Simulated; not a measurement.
# The substitutional impurity As_Al in Al2O3 (R-3c) at charge +1, part 2 of 2

Aim: the structure, spin and electronic states of As_Al in Al2O3 (R-3c) with charge +1. The model is a cell of 80 host atoms with 1 Al taken out and 1 As put in.

Plane-wave PAW DFT, PBEsol; relaxation and single points of a defect supercell at fixed charge in a uniform background.

So far: Set-up; Relaxation, PBEsol.

## (2) Relaxation, PBEsol (continued)

Level of this step: plane-wave PAW DFT, PBEsol; relaxation of all atoms of a defect supercell at fixed charge in a uniform background; PAW set soft_1.

Step by step:

```tsv
step	energy less that of the first step (eV)	largest force component (eV/Å)
1	0.0000	2.8331
2	-1.8269	1.4857
3	-2.6800	0.1367
4	-2.6892	0.0573
5	-2.6897	0.0068
```

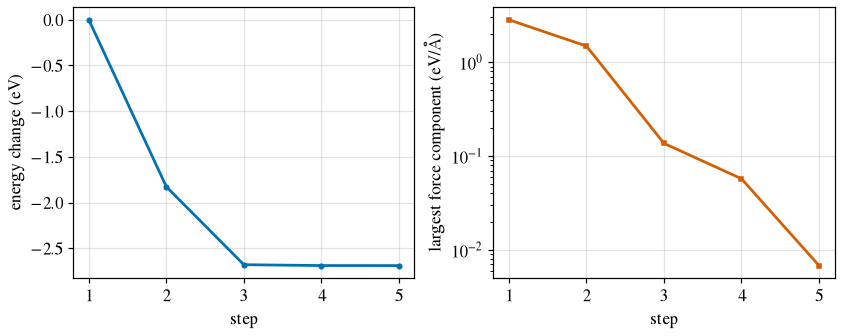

Energy and largest force along the relaxation.

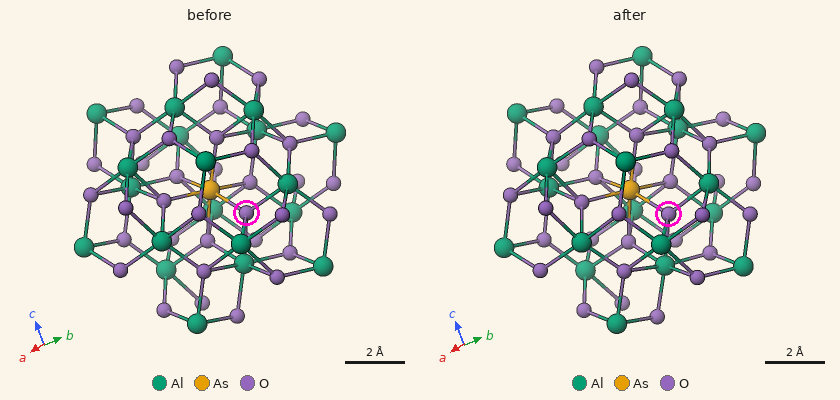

Before and after: the atoms that start within 5 Å of the centre. O26, which moves most, is ringed if it is among them.

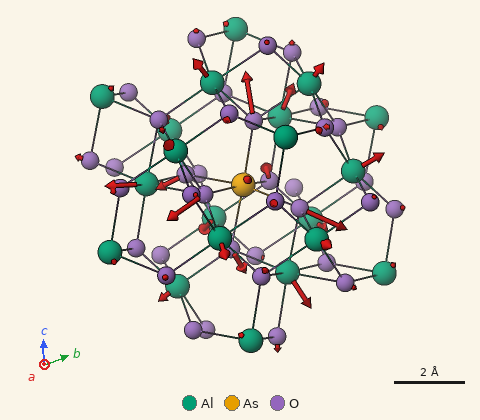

Displacements in the relaxation from the typed sites near the centre, exaggerated, the mean shift taken out; the longest in the cell stands for 0.09 Å.

The atoms that moved most (Å, from the sites as typed, ahead of the random displacement, the mean shift of all atoms taken out):

```tsv
atom	dx	dy	dz	length
O26	-0.054	0.071	0.004	0.089
O20	-0.034	-0.082	0.004	0.089
O49	0.088	0.012	0.004	0.089
Al53	0.060	-0.028	-0.007	0.066
Al33	-0.054	-0.038	-0.007	0.066
Al63	-0.006	0.065	-0.007	0.066
Al1	0.000	0.000	-0.063	0.063
O47	-0.017	0.040	-0.032	0.054
```

The largest force component ends at 0.0068 eV/Å, within the tolerance of 0.02 eV/Å. The energy fell by 2.69 eV, counted from the randomly displaced start.

Neighbours of As2 at the end:

```tsv
atom	distance (Å)
O49	1.933
O20	1.933
O26	1.933
O18	2.028
O25	2.028
O47	2.028
Al1	2.739
Al53	2.868
Al33	2.868
Al63	2.868
```

## (3) Single point

Defect states can disperse in a cell of this size, so the energy is taken again at a 2×2×2 shifted mesh, on the relaxed structure. This run also reports how far each state near the gap is spread, and the spin density at the nuclei.

The sampling is now a 2×2×2 shifted mesh.

Input file qp1_M1.point/input.yaml:

```yaml
crystal:
  checkpoint: "../qp1_M1.relax.run"
  host: checkpoint
total_charge: 1
basis:
  ecutwfc: 420
  xc_grid: 2
hamiltonian:
  xc: pbesol
  pseudopotentials: { kind: paw, paw: { folder: soft_1 }, xc_functional: pbe }
kpoints:
  mp_grid: { grid: [2, 2, 2], shift: [0.5, 0.5, 0.5] }
magnetization:
  spin_polarized: true
  initial_magnetization: 1
  spin_locking: { lock_magnetization: hard }
scf:
  occupations: { method: fermi_dirac, width: 0.01 }
  max_iter: 100
output:
  forces: true
  eigenvalues: true
  charged_corrections:
    epsilon: [3.29, 3.29, 3.26]
    static_epsilon: [9.66, 9.66, 11.75]
    defect_position: [0.426023, 0.426023, 0.426023]
  eigenstates: { localisation: true }
  populations: true
  efg: {}
checkpoint:
  read: "../qp1_M1.relax.run"
  write: "../qp1_M1.point.run"
  compress: false
  write_wavefunctions: false
  write_every: 100000
```

Launch:

```sh
dft run input.yaml --threads 4 --pin off --max-ram 7536MiB --backend cpu --events-out ev --progress --plain --runs-dir out
```

Numbers of over 12 decimals in the logs are rounded to 6 here.

Output:

```text
[...]
crystal.checkpoint: the structure is that of <dir>, a `relax` run, at its step 5: its result, under pbesol at a charge of 1 e; 80 atoms read, 0 with a starting moment; crystal.structure_sha256 for this input is
[...]
Crystal: 80 atoms, lattice volume = 684.717 Å³
Basis set: ecut = 420 eV, 13355 PW (Γ), exchange–correlation on 144×144×144 points (8 copies of the dense FFT grid, shifted against one another)
Bands: 278, of which v1, the nominal top of the filled ones, is band 198 counted from 1 (197 counted from 0)
Symmetry: 1 space group operations
[...]
k-points: 4 of 8 (time reversal used)
[...]
Stability of the state it starts from, as read at its close in the collinear treatment: not read negative (Ritz values of 1 − χ₀K, real part plus size of imaginary part, from 1.1 to 1.4, by its mixing steps under no symmetry); [...]
Starting moments: Σ|m| = 1 μB on 80 of 80 sites; this step starts from the density that it was given
[...]
iter 1 solved again at ethr=2.80e-7 eV; its pass at ethr=3.10e-3 eV (dr2=1.11e-3 eV) is discarded
[...]
SCF iter   7: F=-48122.749102 eV  HF=-48122.749102 eV  |F-HF|=8.29e-10  |Δ(HF+E_count)|=   8.07e-9  Δρ=3.78e-7 (↑3.78e-7 ↓3.58e-7)  dr2=2.72e-9  dr2_m=9.27e-11  M=1.000 μB ∫|m|=1.091 μB  ethr=4.40e-12  ⟨swp⟩=3.0  Hψ=4648  notcnv=0
SCF 1 converged in 7 iterations: F = -48122.749102 eV  dr2 = 2.72e-9
[...]
SCF converged after 7 iterations
[...]
Magnetization: 1.0000 μB (198.0000 up, 197.0000 down)
Absolute magnetization: 1.0706 μB (∫|ρ↑−ρ↓|, with the PAW one-centre terms)
[...]
Per-site moments (μB) at R_I (Å): [(-0.000309583, 0.758353), (0.186269, 0.797206), (6.938990769200788e-5, 0.767659), [... 77 left out ...]
Free energy (F): -48122.749102 eV
[...]
Internal energy: -48122.749102 eV  (E = F + TS)
E sigma→0 (E₀):  -48122.749102 eV
Fermi energy:    10.367722 (↑ 12.151845, ↓ 9.079886) eV
[...]
--- Forces (eV/Å), atoms counted from 1 ---
  atom   1  Al    -0.00032023    -0.00042940     0.01787283
  atom   2  As    -0.00086273     0.00158794    -0.00131846
  [... 15 atoms left out ...]
  atom  18  O      0.00509213    -0.01862927    -0.02024404
  [... 1 atom left out ...]
  atom  20  O     -0.03639774    -0.03276708     0.02634602
  [... 4 atoms left out ...]
  atom  25  O     -0.01818578     0.00462942    -0.02020304
  atom  26  O     -0.00996172     0.04731386     0.02611941
  [... 20 atoms left out ...]
  atom  47  O      0.01319470     0.01344951    -0.01947527
  [... 1 atom left out ...]
  atom  49  O      0.04752358    -0.01525008     0.02673362
  [... 3 atoms left out ...]
  atom  53  Al    -0.01644286     0.00650899    -0.00370287
  [... 9 atoms left out ...]
  atom  63  Al     0.00229405    -0.01690711    -0.00362055
  [... 17 atoms left out ...]
  max |Σ_I F_I| component: 5.30e-6 eV/Å
--- PAW observables at the nuclei: V_zz in 10²¹ V/m², potentials from the cell's mean, atoms counted from 1 ---
  atom   1  Al V_zz =    +1.285528   η = 0.0005   by run symmetry: allowed
            electrostatic potential = -1231.509765 V   contact ρ = 10081.884630 e/Å³   contact ρ_s (e/Å³): all electrons -0.015188, valence -0.015217
  atom   2  As V_zz =    +1.230273   η = 0.0047   by run symmetry: allowed
[...]
atom  18  O  V_zz =    -4.777705   η = 0.9110   by run symmetry: allowed
[...]
atom  20  O  V_zz =    +6.602742   η = 0.7275   by run symmetry: allowed
[...]
atom  25  O  V_zz =    -4.775915   η = 0.9101   by run symmetry: allowed
[...]
atom  26  O  V_zz =    +6.599037   η = 0.7279   by run symmetry: allowed
[...]
atom  47  O  V_zz =    -4.774514   η = 0.9101   by run symmetry: allowed
[...]
atom  49  O  V_zz =    +6.603313   η = 0.7273   by run symmetry: allowed
[...]
atom  53  Al V_zz =    -0.664473   η = 0.5410   by run symmetry: allowed
[...]
atom  63  Al V_zz =    -0.663707   η = 0.5423   by run symmetry: allowed
[...]
F Makov-Payne    = n/a  (the rows are of the electrons' constant alone; dft place-levels tells what screens the charge)
[...]
--- Band table (eV; the first three rows and the last of 8) ---
[...]
[... further k-points left out ...]
--- Löwdin populations: 80 sites ---
  site symbol       q [e]    m [muB]
     0     Al      1.7479    -0.0030
     1     As     13.4684     0.3153
  [... 15 atoms left out ...]
    17      O      6.7099     0.0793
  [... 1 atom left out ...]
    19      O      6.6898     0.1272
  [... 4 atoms left out ...]
    24      O      6.7100     0.0794
    25      O      6.6898     0.1273
  [... 20 atoms left out ...]
    46      O      6.7100     0.0793
  [... 1 atom left out ...]
    48      O      6.6898     0.1272
  [... 3 atoms left out ...]
    52     Al      1.7502    -0.0028
  [... 9 atoms left out ...]
    62     Al      1.7502    -0.0028
  [... 17 atoms left out ...]
  spilling = 0.007639 (of n_electrons = 395.000000)
```

Run time: 2.4 min. Hardware: 4 threads of Arm Neoverse V1, shared host; peak memory 4.1 GiB.

Reading the cycles: dr2 is the Hartree energy of the density residual (eV), the measure of convergence; HF is the Harris–Foulkes estimate of the energy, which meets the free energy F at convergence.

Under PBEsol at a 2×2×2 shifted mesh the largest force component on this structure is 0.05 eV/Å.

States next to the filling edge at the first k-point, on the run's own zero (eigenstates.tsv). The participation number counts the atoms that a state is spread over, of 80; bands count from 0.

```tsv
spin	band	energy (eV)	occupation	participation	largest share on	share
down	191	7.412	1.00	35.7	O59	0.06
down	192	7.419	1.00	45.9	O48	0.03
down	193	7.449	1.00	47.1	O19	0.03
down	194	7.462	1.00	29.8	O35	0.06
down	195	7.627	1.00	47.9	O56	0.03
down	196	7.627	1.00	47.5	O68	0.03
down	197	10.525	0.00	7.6	As2	0.26
down	198	14.152	0.00	71.8	As2	0.05
down	199	14.680	0.00	8.3	As2	0.31
down	200	15.235	0.00	6.8	As2	0.34
down	201	15.256	0.00	6.7	As2	0.34
up	192	7.409	1.00	44.2	O48	0.03
up	193	7.439	1.00	44.3	O69	0.03
up	194	7.458	1.00	29.5	O19	0.05
up	195	7.616	1.00	46.4	O56	0.03
up	196	7.619	1.00	46.1	O68	0.03
up	197	10.123	1.00	7.6	As2	0.26
up	198	14.094	0.00	40.3	As2	0.11
up	199	14.453	0.00	10.8	As2	0.27
up	200	14.972	0.00	6.1	As2	0.36
up	201	14.991	0.00	6.1	As2	0.36
up	202	15.685	0.00	77.0	As2	0.02
```

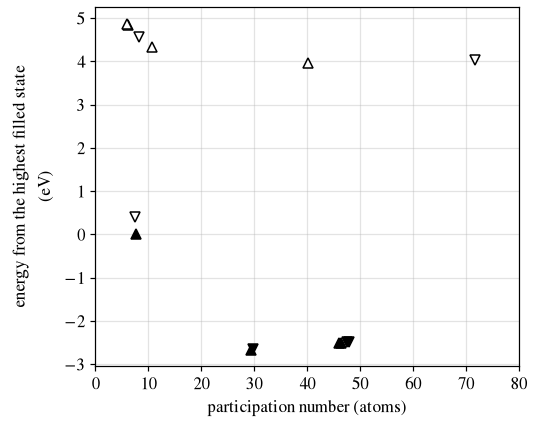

States next to the filling edge at the first k-point: energy against spread. Filled marks are occupied, open marks empty; triangles up and down are the spins.

Under PBEsol at the first k-point of a 2×2×2 shifted mesh, the highest filled state is spin up, spread over 8 of 80 atoms, and the lowest empty one, 0.40 eV above it, is spin down, spread over 8 of 80 atoms.

Valence electrons by atom (Löwdin), nearest atoms first, with the excess over far atoms of the same element, which can also hold differences between inequivalent host sites (the log counts sites from 0):

```tsv
atom	distance from the centre (Å)	electrons	excess
As2	0.02	13.468	-
O49	1.94	6.690	-0.080
O26	1.94	6.690	-0.080
O20	1.94	6.690	-0.080
O18	2.01	6.710	-0.060
O47	2.01	6.710	-0.060
O25	2.02	6.710	-0.060
Al1	2.72	1.748	0.011
```

The largest moments in the atoms' spheres: As2 0.19, O26 0.12, O20 0.12, O49 0.12, O25 0.07, O47 0.07 μB.

Isotropic hyperfine couplings from the contact spin densities (Fermi contact term with core polarisation, no dipolar part), the largest:

```tsv
atom	isotope	distance from the centre (Å)	contact spin density (e/Å³)	A (MHz)
As2	75As	0.02	63.4	7218.9
O26	17O	1.94	0.929	-83.4
O49	17O	1.94	0.928	-83.4
O20	17O	1.94	0.928	-83.4
O25	17O	2.02	0.407	-36.6
O47	17O	2.01	0.407	-36.6
O18	17O	2.01	0.407	-36.5
Al71	27Al	5.76	0.0288	5.0
Al63	27Al	2.86	-0.0264	-4.6
Al33	27Al	2.87	-0.0264	-4.6
```

## (4) What came out

* charge: +1
* total moment: 1.00 μB, locked in the input
* energy gained in the first finished relaxation of this state as set up: 2.69 eV, from the randomly displaced start
* largest displacement from the ideal sites: 0.09 Å
* neighbours of As2: O 1.93, O 1.93, O 1.93, O 2.03, O 2.03, O 2.03 Å
* move of As2 off its site: 0.02 Å
* highest filled state at the first k-point: spin up, spread over 8 of 80 atoms
* lowest empty state at the first k-point: 0.40 eV above it, spin down, spread over 8 of 80 atoms
* largest moment in an atom's sphere: 0.19 μB on As2
* largest contact hyperfine coupling: 7219 MHz (75As, As2)

In words: At charge +1 the cell relaxes by 2.69 eV from its start (a figure that depends in part on that start) in its first finished relaxation; after the last one (PBEsol) atoms stand up to 0.09 Å from the ideal sites; at the first k-point the highest filled state is spread over 8 of 80 atoms and the lowest empty one lies 0.40 eV above it. place-levels (PBEsol) holds charge +1 at 1 μB, and puts (+2/+1) at 2.47 eV (no change of the lowest state) and (+1/0) at 2.24 eV (no change of the lowest state) above the valence top, with a gap of 6.04 eV. The energy fell by 2.690 eV from the randomly displaced start; against the sites as typed, O26 ends farthest off, by 0.09 Å, once the mean shift is taken out. Against a neutral run at the same places, place-levels reads the difference in charge as narrow (1.19 Å where it is widest against the cell, wide from 1.36 Å); the carrier so read can be that of either run. What this leaves open: PBEsol makes the gap too small and tends to spread out bound carriers.

[Logs are printed without paths, hosts, clocks, repeated set-up lines and the standing remarks that a program may print on its own settings, such as how far it seeks lower states.]

[Hosts, paths, dates, database ids (printed as entryN), source tags and the programs' standing remarks are cut or masked in the printed files.]

[A defect's name tells the site on which it was built; relaxed atoms can leave that site.]

[For some hosts the program warned that the k-mesh of the response run may be too coarse for force constants and the static dielectric constant; such warnings are not shown here.]
